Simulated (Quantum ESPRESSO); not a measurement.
# Carriers in K2Te, part 4 of 6

Wanted: the gap, valleys, effective masses and constant-relaxation-time transport of K2Te.

Quantum ESPRESSO 7.5; DFT LDA, scalar-relativistic, plane waves, GBRV ultrasoft pseudopotentials.

So far, gap on the ground-state mesh (eV): step 2 (a first look on a coarse mesh) 1.96; step 3 (relaxation) 2.19. The relaxed cell has a = 7.873 Å (conventional setting).

The database entry behind the starting cell differs from later determinations by our own check (0.1 to 0.3 % short, probably kX units), so it need not match the best structure at ambient conditions.

## 5. Band mesh and path

A mesh of 14×14×14 points at fixed density shows where the extrema lie and feeds the interpolation.

Input file nscf.in:

```
&control
  verbosity = 'high'
   calculation = 'nscf'
   prefix = 'x'
   outdir = './tmp'
   pseudo_dir = './pseudo'
/
&system
  nbnd = 21
   ibrav = 0
   nat = 3
   ntyp = 2
   ecutwfc = 40.0
   ecutrho = 240.0
   occupations = 'fixed'
/
&electrons
  diago_full_acc = .true.
  diago_thr_init = 1.0d-9
   conv_thr = 1.0d-12
   mixing_beta = 0.7
   electron_maxstep = 100
/
ATOMIC_SPECIES
 K      39.0983  K.upf
 Te    127.6000  Te.upf
CELL_PARAMETERS angstrom
     0.000000000    3.936722228    3.936722228
     3.936722228    0.000000000    3.936722228
     3.936722228    3.936722228    0.000000000
ATOMIC_POSITIONS crystal
 K      0.250000000   0.250000000   0.250000000
 K      0.750000000   0.750000000   0.750000000
 Te     0.000000000   0.000000000   0.000000000
K_POINTS automatic
 14 14 14 0 0 0
```

On the command line:

```console
> OMP_NUM_THREADS=1 mpirun -n 4 pw.x -nk 4 -in nscf.in > nscf.out
```

The program printed:

```text
[banner, memory and clock lines left out]
Program PWSCF v.7.5

     Atomic positions and unit cell read from directory:
     ./tmp/x.save/

     Message from routine setup:
     using ibrav=0 with symmetry is DISCOURAGED, use correct ibrav instead

     G-vector sticks info

     bravais-lattice index     =            0
     lattice parameter (alat)  =      10.5208  a.u.
     unit-cell volume          =     823.4380 (a.u.)^3
     number of atoms/cell      =            3
     number of atomic types    =            2
     number of electrons       =        24.00
     number of Kohn-Sham states=           21
     kinetic-energy cutoff     =      40.0000  Ry
     charge density cutoff     =     240.0000  Ry
     Exchange-correlation= SLA  PZ   NOGX NOGC
                           (   1   1   0   0   0   0   0)

     celldm(1)=  10.520797  celldm(2)=   0.000000  celldm(3)=   0.000000
     celldm(4)=   0.000000  celldm(5)=   0.000000  celldm(6)=   0.000000

     crystal axes: (cart. coord. in units of alat)
               a(1) = (   0.000000   0.707107   0.707107 )
               a(2) = (   0.707107   0.000000   0.707107 )
               a(3) = (   0.707107   0.707107   0.000000 )

     reciprocal axes: (cart. coord. in units 2 pi/alat)
               b(1) = ( -0.707107  0.707107  0.707107 )
               b(2) = (  0.707107 -0.707107  0.707107 )
               b(3) = (  0.707107  0.707107 -0.707107 )

     PseudoPot. # 1 for K  read from file:
     ./pseudo/K.upf
     Pseudo is Ultrasoft + core correction, Zval =  9.0
     Using radial grid of  841 points,  6 beta functions with:
                l(1) =   0
                l(2) =   0
                l(3) =   1
                l(4) =   1
                l(5) =   2
                l(6) =   2
     Q(r) pseudized with  6 coefficients,  rinner =    1.500   1.500   1.500
                                                       1.500   1.500

     PseudoPot. # 2 for Te read from file:
     ./pseudo/Te.upf
     Pseudo is Ultrasoft + core correction, Zval =  6.0
     Using radial grid of  891 points,  5 beta functions with:
                l(1) =   0
                l(2) =   0
                l(3) =   1
                l(4) =   1
                l(5) =   2
     Q(r) pseudized with  6 coefficients,  rinner =    1.800   1.800   1.800
                                                       1.800   1.800

     atomic species   valence    mass     pseudopotential
     K                 9.00    39.09830     K ( 1.00)
     Te                6.00   127.60000     Te( 1.00)

     48 Sym. Ops., with inversion, found

   Cartesian axes

     site n.     atom                  positions (alat units)
         1        K      tau(   1) = (   0.3535534   0.3535534   0.3535534  )
         2        K      tau(   2) = (   1.0606602   1.0606602   1.0606602  )
         3        Te     tau(   3) = (   0.0000000   0.0000000   0.0000000  )

   Crystallographic axes

     site n.     atom                  positions (cryst. coord.)
         1        K      tau(   1) = (  0.2500000  0.2500000  0.2500000  )
         2        K      tau(   2) = (  0.7500000  0.7500000  0.7500000  )
         3        Te     tau(   3) = (  0.0000000  0.0000000  0.0000000  )

     number of k points=   104
                       cart. coord. in units 2pi/alat
        k(    1) = (   0.0000000   0.0000000   0.0000000), wk =   0.0007289
        k(    2) = (   0.0505076   0.0505076  -0.0505076), wk =   0.0058309
        k(    3) = (   0.1010153   0.1010153  -0.1010153), wk =   0.0058309
        k(    4) = (   0.1515229   0.1515229  -0.1515229), wk =   0.0058309
        k(    5) = (   0.2020305   0.2020305  -0.2020305), wk =   0.0058309
        k(    6) = (   0.2525381   0.2525381  -0.2525381), wk =   0.0058309
        [...]

                       cryst. coord.
        k(    1) = (   0.0000000   0.0000000   0.0000000), wk =   0.0007289
        k(    2) = (   0.0000000   0.0000000   0.0714286), wk =   0.0058309
        k(    3) = (   0.0000000   0.0000000   0.1428571), wk =   0.0058309
        k(    4) = (  -0.0000000  -0.0000000   0.2142857), wk =   0.0058309
        k(    5) = (   0.0000000   0.0000000   0.2857143), wk =   0.0058309
        k(    6) = (   0.0000000   0.0000000   0.3571429), wk =   0.0058309
        [...]

     Dense  grid:    51493 G-vectors     FFT dimensions: (  54,  54,  54)

     Smooth grid:    27989 G-vectors     FFT dimensions: (  45,  45,  45)

     Dynamical RAM for                 wfc:       1.13 MB

     Dynamical RAM for     wfc (w. buffer):       1.13 MB

     Dynamical RAM for           str. fact:       1.57 MB

     Dynamical RAM for           local pot:       0.00 MB

     Dynamical RAM for          nlocal pot:       2.63 MB

     Dynamical RAM for                qrad:       2.49 MB

     Dynamical RAM for          rho,v,vnew:       5.96 MB

     Dynamical RAM for           G-vectors:       3.16 MB

     Dynamical RAM for          h,s,v(r/c):       0.08 MB

     Dynamical RAM for          <psi|beta>:       0.02 MB

     Dynamical RAM for                 psi:       2.25 MB

     Dynamical RAM for                hpsi:       2.25 MB

     Dynamical RAM for                spsi:       2.25 MB

     Dynamical RAM for      wfcinit/wfcrot:       2.26 MB

     Dynamical RAM for           addusdens:      37.52 MB

     The potential is recalculated from file :
     ./tmp/x.save/charge-density

     Starting wfcs are   20 randomized atomic wfcs +    1 random wfcs

     Band Structure Calculation
     Davidson diagonalization with overlap

     Computing kpt #:     1  of    26 on this pool

     Computing kpt #:     2  of    26 on this pool

     Computing kpt #:     3  of    26 on this pool

     Computing kpt #:     4  of    26 on this pool

     Computing kpt #:     5  of    26 on this pool

     Computing kpt #:     6  of    26 on this pool

     Computing kpt #:     7  of    26 on this pool

     Computing kpt #:     8  of    26 on this pool

     Computing kpt #:     9  of    26 on this pool

     Computing kpt #:    10  of    26 on this pool

     Computing kpt #:    11  of    26 on this pool

     Computing kpt #:    12  of    26 on this pool

     Computing kpt #:    13  of    26 on this pool

     Computing kpt #:    14  of    26 on this pool

     Computing kpt #:    15  of    26 on this pool

     Computing kpt #:    16  of    26 on this pool

     Computing kpt #:    17  of    26 on this pool

     Computing kpt #:    18  of    26 on this pool

     Computing kpt #:    19  of    26 on this pool

     Computing kpt #:    20  of    26 on this pool

     Computing kpt #:    21  of    26 on this pool

     Computing kpt #:    22  of    26 on this pool

     Computing kpt #:    23  of    26 on this pool

     Computing kpt #:    24  of    26 on this pool

     Computing kpt #:    25  of    26 on this pool

     Computing kpt #:    26  of    26 on this pool

     ethr =  1.00E-09,  avg # of iterations = 69.5

     End of band structure calculation

          k = 0.0000 0.0000 0.0000 (  3527 PWs)   bands (ev):

   -26.7571 -26.7125 -10.5285 -10.5285 -10.5285 -10.3728 -10.3728 -10.3728
    -6.4494   2.1407   2.1407   2.1407   4.4441   7.1021   7.1021   9.0213
     9.0213   9.0213   9.4653   9.4653   9.4653

          k = 0.0505 0.0505-0.0505 (  3521 PWs)   bands (ev):

   -26.7565 -26.7130 -10.5284 -10.5268 -10.5268 -10.3774 -10.3746 -10.3746
    -6.4393   2.0766   2.1459   2.1459   4.5719   7.1008   7.1008   8.9233
     9.0038   9.0038   9.3120   9.5042   9.5042

          k = 0.1010 0.1010-0.1010 (  3539 PWs)   bands (ev):

   -26.7548 -26.7146 -10.5261 -10.5221 -10.5221 -10.3922 -10.3812 -10.3812
    -6.4110   1.9261   2.1601   2.1601   4.9015   7.1010   7.1010   8.7096
     8.9296   8.9598   8.9598   9.5964   9.5964

          k = 0.1515 0.1515-0.1515 (  3545 PWs)   bands (ev):

   -26.7520 -26.7172 -10.5234 -10.5141 -10.5141 -10.4120 -10.3917 -10.3917
    -6.3705   1.7581   2.1807   2.1807   5.3258   7.1116   7.1116   8.3630
     8.6270   8.9089   8.9089   9.6742   9.6742

     [... levels at further points cut ...]
          k =-0.7071 0.3030-0.0000 (  3502 PWs)   bands (ev):

   -26.7357 -26.7324 -10.6464 -10.5858 -10.4856 -10.4358 -10.3390 -10.3338
    -6.1941   1.6515   1.8544   2.2241   5.5080   7.1640   7.5659   8.0179
     8.7927   8.9477   9.8028   9.8032  10.8682

     highest occupied, lowest unoccupied level (ev):     2.2584    4.4441

     XML data file, pseudopotentials, collected wavefunctions
```

Run time: 46 s. Hardware: 4 MPI ranks of Arm Neoverse V2, shared host; peak memory 0.09 GiB.

Numbers from this step:

* gap on the band mesh: 2.186 eV

## 6. Bands along a path

Eigenvalues along a path through the zone show the dispersion between the points of the mesh.

A path through the symmetry points, for the eye.

bands.in, as its differences from nscf.in of step 5:

```diff
@@ -2,3 +2,3 @@
   verbosity = 'high'
-   calculation = 'nscf'
+   calculation = 'bands'
    prefix = 'x'
@@ -34,3 +34,12 @@
  Te     0.000000000   0.000000000   0.000000000
-K_POINTS automatic
- 14 14 14 0 0 0
+K_POINTS crystal
+ 50
+   0.000000000  0.000000000  0.000000000 1
+   0.062500000  0.000000000  0.062500000 1
+   0.125000000  0.000000000  0.125000000 1
+   0.187500000  0.000000000  0.187500000 1
+   0.250000000  0.000000000  0.250000000 1
+   0.312500000  0.000000000  0.312500000 1
+   0.375000000  0.000000000  0.375000000 1
+   0.437500000  0.000000000  0.437500000 1
+      [... 42 more points cut here ...]
```

On the command line:

```console
> OMP_NUM_THREADS=1 mpirun -n 4 pw.x -nk 4 -in bands.in > bands.out
```

The program printed:

```text
[banner, memory and clock lines left out]
Program PWSCF v.7.5

     Atomic positions and unit cell read from directory:
     ./tmp/x.save/

     Message from routine setup:
     using ibrav=0 with symmetry is DISCOURAGED, use correct ibrav instead

     G-vector sticks info

     bravais-lattice index     =            0
     lattice parameter (alat)  =      10.5208  a.u.
     unit-cell volume          =     823.4380 (a.u.)^3
     number of atoms/cell      =            3
     number of atomic types    =            2
     number of electrons       =        24.00
     number of Kohn-Sham states=           21
     kinetic-energy cutoff     =      40.0000  Ry
     charge density cutoff     =     240.0000  Ry
     Exchange-correlation= SLA  PZ   NOGX NOGC
                           (   1   1   0   0   0   0   0)

     celldm(1)=  10.520797  celldm(2)=   0.000000  celldm(3)=   0.000000
     celldm(4)=   0.000000  celldm(5)=   0.000000  celldm(6)=   0.000000

     crystal axes: (cart. coord. in units of alat)
               a(1) = (   0.000000   0.707107   0.707107 )
               a(2) = (   0.707107   0.000000   0.707107 )
               a(3) = (   0.707107   0.707107   0.000000 )

     reciprocal axes: (cart. coord. in units 2 pi/alat)
               b(1) = ( -0.707107  0.707107  0.707107 )
               b(2) = (  0.707107 -0.707107  0.707107 )
               b(3) = (  0.707107  0.707107 -0.707107 )

     PseudoPot. # 1 for K  read from file:
     ./pseudo/K.upf
     Pseudo is Ultrasoft + core correction, Zval =  9.0
     Using radial grid of  841 points,  6 beta functions with:
                l(1) =   0
                l(2) =   0
                l(3) =   1
                l(4) =   1
                l(5) =   2
                l(6) =   2
     Q(r) pseudized with  6 coefficients,  rinner =    1.500   1.500   1.500
                                                       1.500   1.500

     PseudoPot. # 2 for Te read from file:
     ./pseudo/Te.upf
     Pseudo is Ultrasoft + core correction, Zval =  6.0
     Using radial grid of  891 points,  5 beta functions with:
                l(1) =   0
                l(2) =   0
                l(3) =   1
                l(4) =   1
                l(5) =   2
     Q(r) pseudized with  6 coefficients,  rinner =    1.800   1.800   1.800
                                                       1.800   1.800

     atomic species   valence    mass     pseudopotential
     K                 9.00    39.09830     K ( 1.00)
     Te                6.00   127.60000     Te( 1.00)

     48 Sym. Ops., with inversion, found

   Cartesian axes

     site n.     atom                  positions (alat units)
         1        K      tau(   1) = (   0.3535534   0.3535534   0.3535534  )
         2        K      tau(   2) = (   1.0606602   1.0606602   1.0606602  )
         3        Te     tau(   3) = (   0.0000000   0.0000000   0.0000000  )

   Crystallographic axes

     site n.     atom                  positions (cryst. coord.)
         1        K      tau(   1) = (  0.2500000  0.2500000  0.2500000  )
         2        K      tau(   2) = (  0.7500000  0.7500000  0.7500000  )
         3        Te     tau(   3) = (  0.0000000  0.0000000  0.0000000  )

     number of k points=    50
                       cart. coord. in units 2pi/alat
        k(    1) = (   0.0000000   0.0000000   0.0000000), wk =   0.0400000
        k(    2) = (   0.0000000   0.0883883   0.0000000), wk =   0.0400000
        k(    3) = (   0.0000000   0.1767767   0.0000000), wk =   0.0400000
        k(    4) = (  -0.0000000   0.2651650   0.0000000), wk =   0.0400000
        k(    5) = (   0.0000000   0.3535534   0.0000000), wk =   0.0400000
        k(    6) = (   0.0000000   0.4419417  -0.0000000), wk =   0.0400000
        [...]

                       cryst. coord.
        k(    1) = (   0.0000000   0.0000000   0.0000000), wk =   0.0400000
        k(    2) = (   0.0625000   0.0000000   0.0625000), wk =   0.0400000
        k(    3) = (   0.1250000   0.0000000   0.1250000), wk =   0.0400000
        k(    4) = (   0.1875000   0.0000000   0.1875000), wk =   0.0400000
        k(    5) = (   0.2500000   0.0000000   0.2500000), wk =   0.0400000
        k(    6) = (   0.3125000   0.0000000   0.3125000), wk =   0.0400000
        [...]

     Dense  grid:    51493 G-vectors     FFT dimensions: (  54,  54,  54)

     Smooth grid:    27989 G-vectors     FFT dimensions: (  45,  45,  45)

     Dynamical RAM for                 wfc:       1.13 MB

     Dynamical RAM for     wfc (w. buffer):       1.13 MB

     Dynamical RAM for           str. fact:       1.57 MB

     Dynamical RAM for           local pot:       0.00 MB

     Dynamical RAM for          nlocal pot:       2.63 MB

     Dynamical RAM for                qrad:       2.49 MB

     Dynamical RAM for          rho,v,vnew:       5.96 MB

     Dynamical RAM for           G-vectors:       3.16 MB

     Dynamical RAM for          h,s,v(r/c):       0.08 MB

     Dynamical RAM for          <psi|beta>:       0.02 MB

     Dynamical RAM for                 psi:       2.25 MB

     Dynamical RAM for                hpsi:       2.25 MB

     Dynamical RAM for                spsi:       2.25 MB

     Dynamical RAM for      wfcinit/wfcrot:       2.26 MB

     Dynamical RAM for           addusdens:      37.52 MB

     The potential is recalculated from file :
     ./tmp/x.save/charge-density

     Starting wfcs are   20 randomized atomic wfcs +    1 random wfcs

     Band Structure Calculation
     Davidson diagonalization with overlap

     Computing kpt #:     1  of    13 on this pool

     Computing kpt #:     2  of    13 on this pool

     Computing kpt #:     3  of    13 on this pool

     Computing kpt #:     4  of    13 on this pool

     Computing kpt #:     5  of    13 on this pool

     Computing kpt #:     6  of    13 on this pool

     Computing kpt #:     7  of    13 on this pool

     Computing kpt #:     8  of    13 on this pool

     Computing kpt #:     9  of    13 on this pool

     Computing kpt #:    10  of    13 on this pool

     Computing kpt #:    11  of    13 on this pool

     Computing kpt #:    12  of    13 on this pool

     Computing kpt #:    13  of    13 on this pool

     ethr =  1.00E-09,  avg # of iterations = 66.9

     End of band structure calculation

          k = 0.0000 0.0000 0.0000 (  3527 PWs)   bands (ev):

   -26.7571 -26.7125 -10.5285 -10.5285 -10.5285 -10.3728 -10.3728 -10.3728
    -6.4494   2.1407   2.1407   2.1407   4.4441   7.1021   7.1021   9.0213
     9.0213   9.0213   9.4653   9.4653   9.4653

          k = 0.0000 0.0884 0.0000 (  3523 PWs)   bands (ev):

   -26.7565 -26.7131 -10.5303 -10.5303 -10.5219 -10.3839 -10.3712 -10.3712
    -6.4391   2.0760   2.1455   2.1455   4.5752   7.0676   7.1312   8.8650
     9.0300   9.0300   9.4095   9.4584   9.4584

          k = 0.0000 0.1768 0.0000 (  3539 PWs)   bands (ev):

   -26.7548 -26.7146 -10.5353 -10.5353 -10.4999 -10.4175 -10.3687 -10.3687
    -6.4098   1.9219   2.1587   2.1587   4.9200   6.9512   7.2172   8.4752
     9.0576   9.0576   9.3383   9.4337   9.4337

          k =-0.0000 0.2652 0.0000 (  3531 PWs)   bands (ev):

   -26.7523 -26.7169 -10.5420 -10.5420 -10.4678 -10.4656 -10.3645 -10.3645
    -6.3670   1.7452   2.1781   2.1781   5.3697   6.7735   7.3566   7.9909
     9.1041   9.1041   9.3882   9.3882   9.3938

     [... levels at further points cut ...]
          k = 0.0000 0.7071 0.0000 (  3490 PWs)   bands (ev):

   -26.7415 -26.7266 -10.6611 -10.5708 -10.5708 -10.3465 -10.3465 -10.3258
    -6.1949   1.3267   2.2542   2.2542   5.2171   6.5247   8.2349   9.0228
     9.0228   9.0501   9.5302   9.5302   9.7284

     XML data file, pseudopotentials, collected wavefunctions
```

It took 23 s on 4 MPI ranks; peak memory 0.09 GiB; 92 s of CPU time.

The electronic bands at the labelled points (eV, zero at the Fermi or highest occupied level of the dense run; v1 is the highest filled band, c1 the lowest empty one):

```csv
point,v3,v2,v1,c1,c2,c3,c4
Γ,-0.12,-0.12,-0.12,2.19,4.84,4.84,6.76
X,-0.93,0.00,0.00,2.96,4.27,5.98,6.76
U,-0.71,-0.31,0.00,3.26,4.63,5.85,5.94
jump to K,-0.71,-0.31,0.00,3.26,4.63,5.85,5.94
Γ,-0.12,-0.12,-0.12,2.19,4.84,4.84,6.76
L,-0.83,-0.01,-0.01,4.12,4.67,4.96,4.96
W,-0.51,-0.51,-0.04,3.27,5.10,5.10,5.72
X,-0.93,0.00,0.00,2.96,4.27,5.98,6.76
```

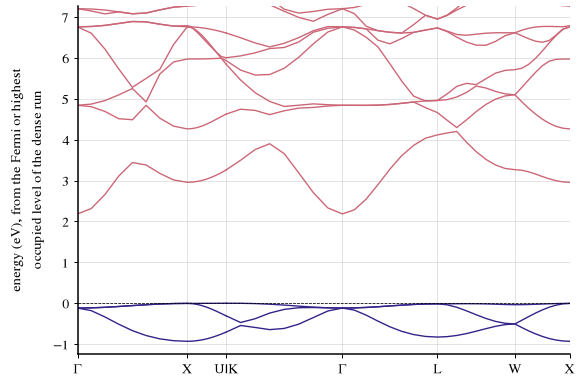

Electronic bands along the path; lines of filled and empty bands in two colours.

On this path the gap is indirect, 2.19 eV, with the valence top between X and U and the conduction bottom at Γ. The least direct gap is 2.30 eV.

[end of part 4 of 6]

[Launcher and loader lines and one remark on files are left out of these logs.]

[Logs are printed without paths, hosts, clocks, repeated set-up lines and the standing remarks that a program may print on its own settings, such as how far it seeks lower states.]

[Hosts, paths, dates, database ids (printed as entryN), source tags and the programs' standing remarks are cut or masked in the printed files.]
